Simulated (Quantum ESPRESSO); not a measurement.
# Run report: Ti, workfunction calculation (part 1 of 2)

The run: workfunction calculation of Ti (slab, 7 atoms in the cell). Method and program: Kohn-Sham DFT of a periodic cell, LDA, GBRV 1.5 LDA, no spin polarisation (Quantum ESPRESSO 7.5).

The structure derives from an entry of the Crystallography Open Database.

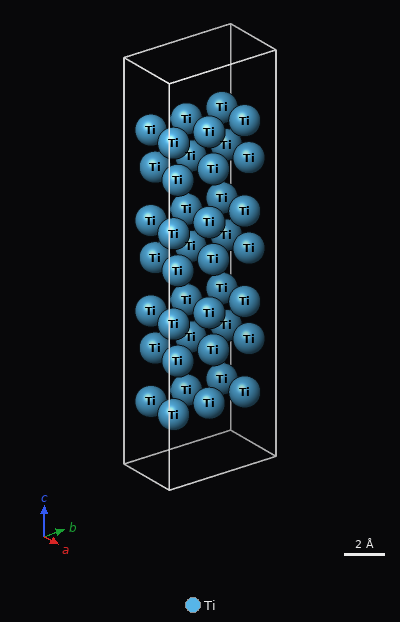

Fig. 1: The input geometry (spheres-only view of the 2 × 3 repeat of the cell, with the vacuum cut short, seen slightly off an axis). An atom can appear more than once, as a periodic image.

Input file
```
&CONTROL
  calculation = 'scf'
  prefix = 'pwscf'
  outdir = './tmp'
  pseudo_dir = './pseudo'
  tprnfor = .true.
  disk_io = 'low'
/
&SYSTEM
  ibrav = 0
  celldm(1) = 8
  nat = 7
  ntyp = 1
  ecutwfc = 40
  ecutrho = 200
  nbnd = 55
  occupations = 'smearing'
  smearing = 'mp'
  degauss = 0.00999582
/
&ELECTRONS
  conv_thr = 7d-09
  electron_maxstep = 150
  mixing_beta = 0.3
  mixing_mode = 'local-TF'
  tqr = .true.
/
ATOMIC_SPECIES
Ti    47.8670 ti_lda_v1.4.uspp.F.UPF
CELL_PARAMETERS alat
  0.6968360030452   0.0000000000000   0.0000000000000
 -0.3484180015259   0.6034776809107   0.0000000000000
  0.0000000000000   0.0000000000000   6.8639577161720
ATOMIC_POSITIONS crystal
Ti     0.6666666667    0.3333333334    0.2581044807
Ti     0.3333333333    0.6666666666    0.3387363205
Ti     0.6666666667    0.3333333334    0.4193681602
Ti     0.3333333333    0.6666666666    0.5000000000
Ti     0.6666666667    0.3333333334    0.5806318398
Ti     0.3333333333    0.6666666666    0.6612636795
Ti     0.6666666667    0.3333333334    0.7418955193
K_POINTS automatic
10 10 1 0 0 0
```

File pp_density.in
```
&INPUTPP
  prefix = 'pwscf'
  outdir = './tmp'
  filplot = 'density.dat'
  plot_num = 0
/
&PLOT
  nfile = 1
  filepp(1) = 'density.dat'
  iflag = 3
  output_format = 6
  fileout = 'density.cube'
/
```

File pp_potential.in
```
&INPUTPP
  prefix = 'pwscf'
  outdir = './tmp'
  filplot = 'potential.dat'
  plot_num = 11
/
&PLOT
  nfile = 1
  filepp(1) = 'potential.dat'
  iflag = 3
  output_format = 6
  fileout = 'potential.cube'
/
```

Launched with:
```bash
OMP_NUM_THREADS=1 mpirun -n 2 pw.x -nk 2 -in pw.in > pw.out
OMP_NUM_THREADS=1 mpirun -n 1 pp.x -in pp_density.in > pp_density.out
OMP_NUM_THREADS=1 mpirun -n 1 pp.x -in pp_potential.in > pp_potential.out
```

Output
```
This program is part of the open-source Quantum ESPRESSO suite
     for quantum simulation of materials; please cite
         "P. Giannozzi et al., J. Phys.:Condens. Matter 21 395502 (2009);
         "P. Giannozzi et al., J. Phys.:Condens. Matter 29 465901 (2017);
         "P. Giannozzi et al., J. Chem. Phys. 152 154105 (2020);
          URL
     in publications or presentations arising from this work. More details at

     Message from routine setup:
     using ibrav=0 with symmetry is DISCOURAGED, use correct ibrav instead

     K-points division:     npool     =       2
     Subspace diagonalization in iterative solution of the eigenvalue problem:
     a serial algorithm will be used

     G-vector sticks info
     --------------------
     sticks:   dense  smooth     PW     G-vecs:    dense   smooth      PW
     Sum         433     349    109                70855    50561    8667

     Using Slab Decomposition

     bravais-lattice index     =            0
     lattice parameter (alat)  =       8.0000  a.u.
     unit-cell volume          =    1477.8704 (a.u.)^3
     number of atoms/cell      =            7
     number of atomic types    =            1
     number of electrons       =        84.00
     number of Kohn-Sham states=           55
     kinetic-energy cutoff     =      40.0000  Ry
     charge density cutoff     =     200.0000  Ry
     scf convergence threshold =      7.0E-09
     mixing beta               =       0.3000
     number of iterations used =            8  local-TF  mixing
     Exchange-correlation=  SLA  PZ   NOGX NOGC
                           (   1   1   0   0   0   0   0)

     celldm(1)=   8.000000  celldm(2)=   0.000000  celldm(3)=   0.000000
     celldm(4)=   0.000000  celldm(5)=   0.000000  celldm(6)=   0.000000

     crystal axes: (cart. coord. in units of alat)
               a(1) = (   0.696836   0.000000   0.000000 )
               a(2) = (  -0.348418   0.603478   0.000000 )
               a(3) = (   0.000000   0.000000   6.863958 )

     reciprocal axes: (cart. coord. in units 2 pi/alat)
               b(1) = (  1.435058  0.828531 -0.000000 )
               b(2) = (  0.000000  1.657062  0.000000 )
               b(3) = (  0.000000 -0.000000  0.145689 )

     PseudoPot. # 1 for Ti read from file:
     ti_lda_v1.4.uspp.F.UPF
     Pseudo is Ultrasoft + core correction, Zval = 12.0
     Generated by new atomic code, or converted to UPF format
     Using radial grid of  851 points,  6 beta functions with:
                l(1) =   0
                l(2) =   0
                l(3) =   1
                l(4) =   1
                l(5) =   2
                l(6) =   2
     Q(r) pseudized with  6 coefficients,  rinner =    1.000   1.000   1.000
                                                       1.000   1.000

     atomic species   valence    mass     pseudopotential
     Ti               12.00    47.86700     Ti( 1.00)

     12 Sym. Ops. (no inversion) found

   Cartesian axes

     site n.     atom                  positions (alat units)
         1        Ti     tau(   1) = (   0.3484180   0.2011592   1.7716182  )
         2        Ti     tau(   2) = (  -0.0000000   0.4023185   2.3250718  )
         3        Ti     tau(   3) = (   0.3484180   0.2011592   2.8785253  )
         4        Ti     tau(   4) = (  -0.0000000   0.4023185   3.4319789  )
         5        Ti     tau(   5) = (   0.3484180   0.2011592   3.9854324  )
         6        Ti     tau(   6) = (  -0.0000000   0.4023185   4.5388859  )
         7        Ti     tau(   7) = (   0.3484180   0.2011592   5.0923395  )

     number of k points=    14  Methfessel-Paxton smearing, width (Ry)=  0.0100
                       cart. coord. in units 2pi/alat
        k(    1) = (   0.0000000   0.0000000   0.0000000), wk =   0.0200000
        k(    2) = (   0.0000000   0.1657062   0.0000000), wk =   0.1200000
        k(    3) = (   0.0000000   0.3314124   0.0000000), wk =   0.1200000
        k(    4) = (   0.0000000   0.4971186   0.0000000), wk =   0.1200000
        k(    5) = (   0.0000000   0.6628248   0.0000000), wk =   0.1200000
        k(    6) = (   0.0000000  -0.8285311   0.0000000), wk =   0.0600000
        k(    7) = (   0.1435058   0.2485593   0.0000000), wk =   0.1200000
        k(    8) = (   0.1435058   0.4142655   0.0000000), wk =   0.2400000
        k(    9) = (   0.1435058   0.5799717   0.0000000), wk =   0.2400000
        k(   10) = (   0.1435058   0.7456780   0.0000000), wk =   0.2400000
        k(   11) = (   0.2870116   0.4971186   0.0000000), wk =   0.1200000
        k(   12) = (   0.2870116   0.6628248   0.0000000), wk =   0.2400000
        k(   13) = (   0.2870116   0.8285311   0.0000000), wk =   0.1200000
        k(   14) = (   0.4305174   0.7456780   0.0000000), wk =   0.1200000

     Dense  grid:    70855 G-vectors     FFT dimensions: (  25,  25, 250)

     Smooth grid:    50561 G-vectors     FFT dimensions: (  24,  24, 225)
     Real space treatment of Q(r)

     Check: negative core charge=   -0.000005

     Initializing real-space augmentation for DENSE grid
     Message from routine real_space_q:
     integrated real space q too different from target q
     Largest difference:   0.001064 for atom type # 1

     Initial potential from superposition of free atoms

     starting charge      76.9997, renormalised to      84.0000

     negative rho (up, down):  4.813E-03 0.000E+00
     Starting wfcs are   70 randomized atomic wfcs

     Self-consistent Calculation

     iteration #  1     ecut=    40.00 Ry     beta= 0.30
     Davidson diagonalization with overlap
     ethr =  1.00E-02,  avg # of iterations =  5.6

     negative rho (up, down):  9.098E-03 0.000E+00

     total energy              =    -835.24139047 Ry
     estimated scf accuracy    <       4.75402015 Ry

     iteration #  2     ecut=    40.00 Ry     beta= 0.30
     Davidson diagonalization with overlap
     ethr =  5.66E-03,  avg # of iterations =  1.1

     negative rho (up, down):  2.636E-02 0.000E+00

     total energy              =    -833.84490026 Ry
     estimated scf accuracy    <       2.58066261 Ry

     iteration #  3     ecut=    40.00 Ry     beta= 0.30
     Davidson diagonalization with overlap
     ethr =  3.07E-03,  avg # of iterations =  2.8

     negative rho (up, down):  1.922E-02 0.000E+00

     total energy              =    -834.46151354 Ry
     estimated scf accuracy    <       0.21130029 Ry

     iteration #  4     ecut=    40.00 Ry     beta= 0.30
     Davidson diagonalization with overlap
     ethr =  2.52E-04,  avg # of iterations =  3.1

     negative rho (up, down):  2.172E-02 0.000E+00

     total energy              =    -834.46290442 Ry
     estimated scf accuracy    <       0.40869817 Ry

     iteration #  5     ecut=    40.00 Ry     beta= 0.30
     Davidson diagonalization with overlap
     ethr =  2.52E-04,  avg # of iterations =  2.7

     negative rho (up, down):  1.806E-02 0.000E+00

     total energy              =    -834.48362369 Ry
     estimated scf accuracy    <       0.00974640 Ry

     iteration #  6     ecut=    40.00 Ry     beta= 0.30
     Davidson diagonalization with overlap
     ethr =  1.16E-05,  avg # of iterations = 11.5

     negative rho (up, down):  1.596E-02 0.000E+00

     total energy              =    -834.48557548 Ry
     estimated scf accuracy    <       0.00686467 Ry

     iteration #  7     ecut=    40.00 Ry     beta= 0.30
     Davidson diagonalization with overlap
     ethr =  8.17E-06,  avg # of iterations =  1.3

     negative rho (up, down):  1.385E-02 0.000E+00

     total energy              =    -834.48547232 Ry
     estimated scf accuracy    <       0.00207167 Ry

     iteration #  8     ecut=    40.00 Ry     beta= 0.30
     Davidson diagonalization with overlap
     ethr =  2.47E-06,  avg # of iterations =  5.0

     negative rho (up, down):  1.215E-02 0.000E+00

     total energy              =    -834.48541675 Ry
     estimated scf accuracy    <       0.00096061 Ry

     iteration #  9     ecut=    40.00 Ry     beta= 0.30
     Davidson diagonalization with overlap
     ethr =  1.14E-06,  avg # of iterations =  1.6

     negative rho (up, down):  5.404E-03 0.000E+00

     total energy              =    -834.48495790 Ry
     estimated scf accuracy    <       0.00072011 Ry

     iteration # 10     ecut=    40.00 Ry     beta= 0.30
     Davidson diagonalization with overlap
     ethr =  8.57E-07,  avg # of iterations =  2.6

     negative rho (up, down):  4.753E-03 0.000E+00

     total energy              =    -834.48496834 Ry
     estimated scf accuracy    <       0.00044620 Ry

     iteration # 11     ecut=    40.00 Ry     beta= 0.30
     Davidson diagonalization with overlap
     ethr =  5.31E-07,  avg # of iterations =  2.0

     negative rho (up, down):  2.882E-03 0.000E+00

     total energy              =    -834.48488512 Ry
     estimated scf accuracy    <       0.00045480 Ry

     iteration # 12     ecut=    40.00 Ry     beta= 0.30
     Davidson diagonalization with overlap
     ethr =  5.31E-07,  avg # of iterations =  1.3

     negative rho (up, down):  2.532E-03 0.000E+00

     total energy              =    -834.48486257 Ry
     estimated scf accuracy    <       0.00003027 Ry

     iteration # 13     ecut=    40.00 Ry     beta= 0.30
     Davidson diagonalization with overlap
     ethr =  3.60E-08,  avg # of iterations =  4.1

     negative rho (up, down):  2.551E-03 0.000E+00

     total energy              =    -834.48485478 Ry
     estimated scf accuracy    <       0.00000897 Ry

     iteration # 14     ecut=    40.00 Ry     beta= 0.30
     Davidson diagonalization with overlap
     ethr =  1.07E-08,  avg # of iterations =  2.2

     negative rho (up, down):  2.462E-03 0.000E+00

     total energy              =    -834.48485576 Ry
     estimated scf accuracy    <       0.00000083 Ry

     iteration # 15     ecut=    40.00 Ry     beta= 0.30
     Davidson diagonalization with overlap
     ethr =  9.92E-10,  avg # of iterations =  6.4

     negative rho (up, down):  2.437E-03 0.000E+00

     total energy              =    -834.48485199 Ry
     estimated scf accuracy    <       0.00000024 Ry

     iteration # 16     ecut=    40.00 Ry     beta= 0.30
     Davidson diagonalization with overlap
     ethr =  2.83E-10,  avg # of iterations =  2.9

     negative rho (up, down):  2.432E-03 0.000E+00

     total energy              =    -834.48485083 Ry
     estimated scf accuracy    <       0.00000009 Ry

     iteration # 17     ecut=    40.00 Ry     beta= 0.30
     Davidson diagonalization with overlap
     ethr =  1.03E-10,  avg # of iterations =  3.0

     negative rho (up, down):  2.413E-03 0.000E+00

     total energy              =    -834.48485053 Ry
     estimated scf accuracy    <       0.00000002 Ry

     iteration # 18     ecut=    40.00 Ry     beta= 0.30
     Davidson diagonalization with overlap
     ethr =  2.28E-11,  avg # of iterations =  3.9

     negative rho (up, down):  2.405E-03 0.000E+00

     End of self-consistent calculation

          k = 0.0000 0.0000 0.0000 (  6399 PWs)   bands (ev):

   -51.0292 -51.0292 -50.9096 -50.8589 -50.8356 -50.7908 -50.7795 -27.8070
   -27.7710 -27.7017 -27.5409 -27.3880 -27.2935 -27.2935 -27.2935 -27.2935
   -27.2233 -27.1746 -27.1746 -27.1467 -27.1379 -27.1379 -27.1231 -27.1231
   -27.0892 -27.0892 -27.0798 -27.0798  -0.6045  -0.1854   0.4132   1.1403
     1.8564   2.4031   2.6509   5.2057   5.2582   5.4668   5.5936   5.7912
     5.9243   5.9560   5.9561   5.9767   5.9767   6.0490   6.0491   6.0491
     6.0698   6.0699   6.1233   6.1623   6.1625   6.3449   6.3449

          k = 0.0000 0.1657 0.0000 (  6373 PWs)   bands (ev):

   -51.0220 -51.0220 -50.9006 -50.8509 -50.8290 -50.7857 -50.7751 -27.7886
   -27.7580 -27.6936 -27.5419 -27.4037 -27.3410 -27.3311 -27.3043 -27.3043
   -27.2392 -27.2148 -27.1881 -27.1814 -27.1537 -27.1505 -27.1500 -27.1331
   -27.1195 -27.1195 -27.0970 -27.0864  -0.3313   0.0800   0.6685   1.3866
     2.0995   2.6424   2.8764   5.0835   5.1565   5.2679   5.4335   5.5927
     5.6087   5.7046   5.7559   5.8177   5.9080   6.0420   6.1046   6.1241
     6.1269   6.2089   6.2464   6.3216   6.3417   6.3421   6.4561

          k = 0.0000 0.3314 0.0000 (  6352 PWs)   bands (ev):
```

Time and hardware: the Quantum ESPRESSO run behind this took 83 s on 2 MPI ranks of Arm Neoverse V2. The host was shared with other jobs.
